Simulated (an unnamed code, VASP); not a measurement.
## RuSe2: VASP beside the unnamed code

One calculation is typed for both programs; each brings its own data sets and cutoff. How far apart do they land? The cell comes out of the VASP series on this material, whose earlier steps may have relaxed, scaled or displaced it; both programs get it as it stands.

Program: the unnamed code. Level of theory: plane waves, with VASP 6.6.1 beside it; single point at PBEsol, band structure at PBEsol, spin-orbit coupling and band structure at PBEsol. Results are calculated unless marked as measured.

### Step 1. The structure

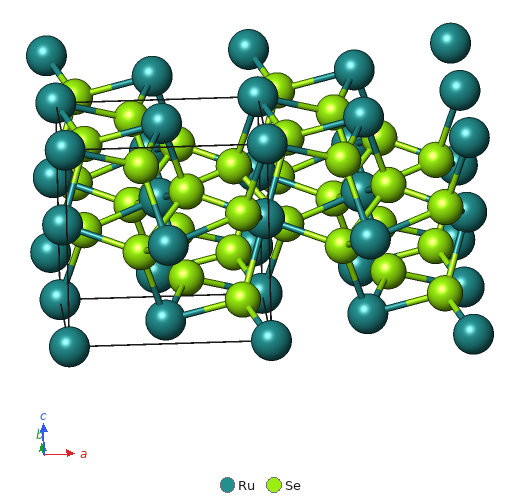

The cell as given, slightly off an axis (ruthenium teal, selenium green). 2×2×1 cells are drawn. Bonds to atoms that aren't drawn are left out. Some periodic images of atoms are drawn too.

### Step 2. VASP: single point, PBEsol

A single point gives forces, pressure and levels at one fixed geometry, so differences don't come from the geometry; what else differs is listed under the comparison.

Lines of VASP's logs that name or quote its potential files are left out.

Contents of INCAR:

```
SYSTEM = RuSe2
PREC = Accurate
ENCUT = 400
EDIFF = 1E-08
NELM = 100
ISMEAR = 0
SIGMA = 0.02
LREAL = .FALSE.
ALGO = Normal
GGA = PS
NBANDS = 64
LORBIT = 11
LWAVE = .FALSE.
LCHARG = .FALSE.
KPAR = 8
```

Contents of POSCAR:

```
RuSe2
1.0
    5.9336000000      0.0000000000      0.0000000000
    0.0000000000      5.9336000000      0.0000000000
    0.0000000000      0.0000000000      5.9336000000
Ru Se
4 8
Direct
    0.0000000000      0.0000000000      0.0000000000
    0.5000000000      0.0000000000      0.5000000000
    0.5000000000      0.5000000000      0.0000000000
    0.0000000000      0.5000000000      0.5000000000
    0.3786884965      0.3786884965      0.3786884965
    0.1213115035      0.6213115035      0.8786884965
    0.8786884965      0.1213115035      0.6213115035
    0.6213115035      0.8786884965      0.1213115035
    0.6213115035      0.6213115035      0.6213115035
    0.8786884965      0.3786884965      0.1213115035
    0.1213115035      0.8786884965      0.3786884965
    0.3786884965      0.1213115035      0.8786884965
```

Contents of KPOINTS:

```
Automatic mesh
0
Gamma
6 6 6
0 0 0
```

Contents of KPOINTS_OPT:

```
points round the band edges
26
Reciprocal
  0.0000000000   0.4130434800   0.0000000000 1
  0.0000000000   0.0000000000   0.0000000000 1
 -0.0075548942   0.4130434800   0.0000000000 1
  0.0075548942   0.4130434800   0.0000000000 1
  0.0000000000   0.4054885858   0.0000000000 1
  0.0000000000   0.4205983742   0.0000000000 1
  0.0000000000   0.4130434800  -0.0075548942 1
  0.0000000000   0.4130434800   0.0075548942 1
 -0.0283308531   0.4130434800   0.0000000000 1
  0.0283308531   0.4130434800   0.0000000000 1
  0.0000000000   0.3847126269   0.0000000000 1
  0.0000000000   0.4413743331   0.0000000000 1
  0.0000000000   0.4130434800  -0.0283308531 1
  0.0000000000   0.4130434800   0.0283308531 1
 -0.0075548942   0.0000000000   0.0000000000 1
  0.0075548942   0.0000000000   0.0000000000 1
  0.0000000000  -0.0075548942   0.0000000000 1
  0.0000000000   0.0075548942   0.0000000000 1
  0.0000000000   0.0000000000  -0.0075548942 1
  0.0000000000   0.0000000000   0.0075548942 1
 -0.0283308531   0.0000000000   0.0000000000 1
  0.0283308531   0.0000000000   0.0000000000 1
  0.0000000000  -0.0283308531   0.0000000000 1
  0.0000000000   0.0283308531   0.0000000000 1
  0.0000000000   0.0000000000  -0.0283308531 1
  0.0000000000   0.0000000000   0.0283308531 1
```

PAW data sets: Ru_pv and Se (PBE family, release 64).

Command:

```bash
$ mpirun -np 8 vasp_std
```

Numbers of over 12 decimals in the logs are rounded to 6 here.

Output:

```text
[banner, memory and clock lines left out]
running    8 mpi-ranks, on    1 nodes
 distrk:  each k-point on    1 cores,    8 groups
 distr:  one band on    1 cores,    1 groups

 POSCAR found type information on POSCAR RuSe
 POSCAR found :  2 types and      12 ions
|                                                                             |
|           W    W    AA    RRRRR   N    N  II  N    N   GGGG   !!!           |
|           W    W   A  A   R    R  NN   N  II  NN   N  G    G  !!!           |
|           W    W  A    A  R    R  N N  N  II  N N  N  G       !!!           |
|           W WW W  AAAAAA  RRRRR   N  N N  II  N  N N  G  GGG   !            |
|           WW  WW  A    A  R   R   N   NN  II  N   NN  G    G                |
|           W    W  A    A  R    R  N    N  II  N    N   GGGG   !!!           |
|                                                                             |
|     For optimal performance we recommend to set                             |
|       NCORE = 2 up to number-of-cores-per-socket                            |
|     NCORE specifies how many cores store one orbital (NPAR=cpu/NCORE).      |
|     This setting can greatly improve the performance of VASP for DFT.       |
|     The default, NCORE=1 might be grossly inefficient on modern             |
|     multi-core architectures or massively parallel machines. Do your        |
|     Unfortunately you need to use the default for GW and RPA                |
|     calculations (for HF NCORE is supported but not extensively tested      |
|     yet).                                                                   |
|                                                                             |

|                                                                             |
|               ----> ADVICE to this user running VASP <----                  |
|                                                                             |
|     You enforced a specific xc type in the INCAR file but a different       |
|     [... a line on the potential file left out ...]
|     I HOPE YOU KNOW WHAT YOU ARE DOING!                                     |
|                                                                             |

 LDA part: xc-table for (Slater+PW92), standard interpolation
 POSCAR, INCAR and KPOINTS ok, starting setup
 FFT: planning ... GRIDC
 FFT: planning ... GRID_SOFT
 FFT: planning ... GRID
 WAVECAR not read
 entering main loop
       N       E                     dE             d eps       ncg     rms          rms(c)
DAV:   1     0.807509006552E+03    0.80751E+03   -0.48137E+04  3568   0.126E+03
DAV:   2    -0.191176477473E+02   -0.82663E+03   -0.79897E+03  3496   0.353E+02
DAV:   3    -0.773459488598E+02   -0.58228E+02   -0.56490E+02  3688   0.832E+01
DAV:   4    -0.789477300396E+02   -0.16018E+01   -0.15940E+01  3392   0.135E+01
DAV:   5    -0.789753540567E+02   -0.27624E-01   -0.27618E-01  3960   0.176E+00    0.264E+01
DAV:   6    -0.779155997070E+02    0.10598E+01   -0.63765E+00  3216   0.139E+01    0.102E+01
DAV:   7    -0.775761171154E+02    0.33948E+00   -0.30453E+00  3216   0.991E+00    0.919E+00
DAV:   8    -0.772883799319E+02    0.28774E+00   -0.97264E-01  3160   0.563E+00    0.612E-01
DAV:   9    -0.772890480037E+02   -0.66807E-03   -0.46312E-02  3448   0.760E-01    0.358E-01
DAV:  10    -0.772883286771E+02    0.71933E-03   -0.63724E-03  3256   0.413E-01    0.995E-02
DAV:  11    -0.772882921808E+02    0.36496E-04   -0.49800E-04  3320   0.120E-01    0.358E-02
DAV:  12    -0.772882900569E+02    0.21240E-05   -0.52625E-05  3288   0.361E-02    0.118E-02
DAV:  13    -0.772882891554E+02    0.90151E-06   -0.79299E-06  3472   0.119E-02    0.580E-03
DAV:  14    -0.772882888575E+02    0.29785E-06   -0.91615E-07  3408   0.455E-03    0.164E-03
DAV:  15    -0.772882887740E+02    0.83568E-07   -0.13057E-07  3264   0.119E-03    0.575E-04
DAV:  16    -0.772882888105E+02   -0.36525E-07   -0.85751E-09  1536   0.362E-04    0.253E-04
DAV:  17    -0.772882888312E+02   -0.20751E-07   -0.46820E-09  1536   0.227E-04    0.113E-04
DAV:  18    -0.772882888292E+02    0.20609E-08   -0.80011E-10  1536   0.107E-04
   1 F= -.77288289E+02 E0= -.77288289E+02  d E =-.366985E-11
 Start KPOINTS_OPT (optional k-point list driver)
k-point batch [1-24\26]
       N       E                     dE             ncg
DAV:   1     0.549904065194E+04   -0.15436E+05     3608
DAV:   2    -0.143701775989E+05   -0.19869E+05     3576
DAV:   3    -0.156254814346E+05   -0.12553E+04     3640
DAV:   4    -0.156564375121E+05   -0.30956E+02     3440
DAV:   5    -0.156571607622E+05   -0.72325E+00     4288
DAV:   6    -0.156571694902E+05   -0.87279E-02     3552
DAV:   7    -0.156571698314E+05   -0.34128E-03     4360
DAV:   8    -0.156571698348E+05   -0.33816E-05     3480
DAV:   9    -0.156571698349E+05   -0.11728E-06     2632
DAV:  10    -0.156571698349E+05   -0.58208E-08     2192
k-point batch [25-26\26]
       N       E                     dE             ncg
DAV:   1     0.190655085327E+05   -0.37899E+02      296
DAV:   2     0.174181143605E+05   -0.16474E+04      288
DAV:   3     0.173253968052E+05   -0.92718E+02      296
DAV:   4     0.173234911981E+05   -0.19056E+01      272
DAV:   5     0.173234341488E+05   -0.57049E-01      368
DAV:   6     0.173234333949E+05   -0.75391E-03      288
DAV:   7     0.173234333838E+05   -0.11090E-04      368
DAV:   8     0.173234333836E+05   -0.16409E-06      288
DAV:   9     0.173234333836E+05   -0.40309E-08      216
```

Parts of OUTCAR (step 2):

```text
ion  position               nearest neighbor table
   1  0.000  0.000  0.000-   6 2.47   7 2.47   8 2.47  10 2.47  11 2.47  12 2.47
   2  0.500  0.000  0.500-   5 2.47   7 2.47   8 2.47   9 2.47  11 2.47  12 2.47
   3  0.500  0.500  0.000-   5 2.47   6 2.47   8 2.47   9 2.47  10 2.47  12 2.47
   4  0.000  0.500  0.500-   5 2.47   6 2.47   7 2.47   9 2.47  10 2.47  11 2.47
   5  0.379  0.379  0.379-   2 2.47   3 2.47   4 2.47   9 2.49
   6  0.121  0.621  0.879-   1 2.47   3 2.47   4 2.47  10 2.49
   7  0.879  0.121  0.621-   1 2.47   2 2.47   4 2.47  11 2.49
   8  0.621  0.879  0.121-   1 2.47   2 2.47   3 2.47  12 2.49
   9  0.621  0.621  0.621-   2 2.47   3 2.47   4 2.47   5 2.49
  10  0.879  0.379  0.121-   1 2.47   3 2.47   4 2.47   6 2.49
  11  0.121  0.879  0.379-   1 2.47   2 2.47   4 2.47   7 2.49
  12  0.379  0.121  0.879-   1 2.47   2 2.47   3 2.47   8 2.49

  LATTYP: Found a simple cubic cell.
 ALAT       =     5.9336000000

 Subroutine GETGRP returns: Found 24 space group operations
 (whereof  6 operations were pure point group operations)

The static configuration has the point symmetry S_6 .
 The point group associated with its full space group is T_h .

 Found     24 irreducible k-points:

   k-points           NKPTS =     24   k-points in BZ     NKDIM =     24   number of bands    NBANDS=     64

   dimension x,y,z NGX =    40 NGY =   40 NGZ =   40
   dimension x,y,z NGXF=    80 NGYF=   80 NGZF=   80

   ENCUT  =  400.0 eV  29.40 Ry    5.42 a.u.   9.68  9.68  9.68*2*pi/ulx,y,z

   NELECT =     104.0000    total number of electrons

 k-points in reciprocal lattice and weights: Automatic mesh
   0.00000000  0.00000000  0.00000000       0.005
   0.16666667  0.00000000  0.00000000       0.028
   0.33333333  0.00000000  0.00000000       0.028
   0.50000000  0.00000000  0.00000000       0.014
   0.16666667  0.16666667  0.00000000       0.056
   0.33333333  0.16666667  0.00000000       0.056
  -0.16666667  0.33333333  0.00000000       0.056
   0.50000000  0.16666667  0.00000000       0.028
  -0.16666667  0.50000000  0.00000000       0.028
[...]
0.50000000  0.50000000  0.33333333       0.028
   0.50000000  0.50000000  0.50000000       0.005

 average (electrostatic) potential at core
       1 -71.4514       2 -71.4514       3 -71.4514       4 -71.4514       5 -51.3845
       6 -51.3845       7 -51.3845       8 -51.3845       9 -51.3845      10 -51.3845
      11 -51.3845      12 -51.3845

 E-fermi :   7.2647

 k-point     1 :       0.0000    0.0000    0.0000
  band No.  band energies     occupation
    ...
     48       6.4572      2.00000
     49       6.8030      2.00000
     50       6.8030      2.00000
     51       6.8030      2.00000
     52       6.8065      2.00000
     53       7.3458      0.00000
     54       9.0316      0.00000
     55       9.0316      0.00000
     56       9.0316      0.00000
     57       9.5705      0.00000
    ...

 k-point     2 :       0.1667    0.0000    0.0000
  band No.  band energies     occupation
    ...
     48       6.4877      2.00000
     49       6.7165      2.00000
     50       6.8062      2.00000
     51       6.8826      2.00000
     52       6.9191      2.00000
     53       7.6996      0.00000
     54       8.9095      0.00000
     55       9.0176      0.00000
     56       9.0896      0.00000
     57       9.3737      0.00000
    ...

 k-point     3 :       0.3333    0.0000    0.0000
  band No.  band energies     occupation
    ...
     48       6.6314      2.00000
     49       6.6981      2.00000
     50       6.9435      2.00000
     51       7.0245      2.00000
     52       7.1575      2.00000
     53       8.3780      0.00000
     54       8.7350      0.00000
     55       9.2046      0.00000
     56       9.2351      0.00000
     57       9.3836      0.00000
    ...

  Total       -1.7781113     -1.7781113     -1.7781113      0.0000000      0.0000000     -0.0000000
  in kB      -13.6368707    -13.6368707    -13.6368707      0.0000000      0.0000000     -0.0000000
  external PRESSURE =     -13.6368707 kB  Pullay stress =       0.0000000 kB

  energy-cutoff  :      400.00
  volume of cell :      208.91
      direct lattice vectors                 reciprocal lattice vectors
     5.933600000  0.000000000  0.000000000     0.168531751  0.000000000  0.000000000
     0.000000000  5.933600000  0.000000000     0.000000000  0.168531751  0.000000000
     0.000000000  0.000000000  5.933600000     0.000000000  0.000000000  0.168531751

 POSITION                                       TOTAL-FORCE (eV/Angst)
 -----------------------------------------------------------------------------------
      0.00000      0.00000      0.00000        -0.000000      0.000000      0.000000
      2.96680      0.00000      2.96680        -0.000000      0.000000      0.000000
      2.96680      2.96680      0.00000        -0.000000      0.000000      0.000000
      0.00000      2.96680      2.96680        -0.000000      0.000000      0.000000
      2.24699      2.24699      2.24699        -0.000575     -0.000575     -0.000575
      0.71981      3.68661      5.21379         0.000575      0.000575     -0.000575
      5.21379      0.71981      3.68661        -0.000575      0.000575      0.000575
      3.68661      5.21379      0.71981         0.000575     -0.000575      0.000575
      3.68661      3.68661      3.68661         0.000575      0.000575      0.000575
      5.21379      2.24699      0.71981        -0.000575     -0.000575      0.000575
      0.71981      5.21379      2.24699         0.000575     -0.000575     -0.000575
      2.24699      0.71981      5.21379        -0.000575      0.000575     -0.000575
 -----------------------------------------------------------------------------------
    total drift:                                0.000000      0.000000     -0.000000

  FREE ENERGIE OF THE ION-ELECTRON SYSTEM (eV)
  ---------------------------------------------------
  free  energy   TOTEN  =       -77.2882888292 eV

  energy  without entropy=      -77.2882888292  energy(sigma->0) =      -77.28828883

 total charge
# of ion       s       p       d       tot
------------------------------------------
    1        0.315   6.278   6.140  12.732
    2        0.315   6.278   6.140  12.732
    3        0.315   6.278   6.140  12.732
    4        0.315   6.278   6.140  12.732
    5        1.462   2.263   0.104   3.829
    6        1.462   2.263   0.104   3.829
    7        1.462   2.263   0.104   3.829
    8        1.462   2.263   0.104   3.829
    9        1.462   2.263   0.104   3.829
   10        1.462   2.263   0.104   3.829
   11        1.462   2.263   0.104   3.829
   12        1.462   2.263   0.104   3.829
--------------------------------------------------
tot         12.956  43.215  25.391  81.563

[... 3 further parts left out ...]
```

The run ends at a pressure of -1.36 GPa, with forces up to 1.0e-3 eV/Å.

(Part 1 of 3 ends here.)

[Lines on the potential files, build, host, timing and source positions are cut from VASP's logs without a mark.]

[Logs are printed without paths, hosts, clocks, repeated set-up lines and the standing remarks that a program may print on its own settings, such as how far it seeks lower states.]

[Hosts, paths, dates, database ids (printed as entryN), source tags and the programs' standing remarks are cut or masked in the printed files.]
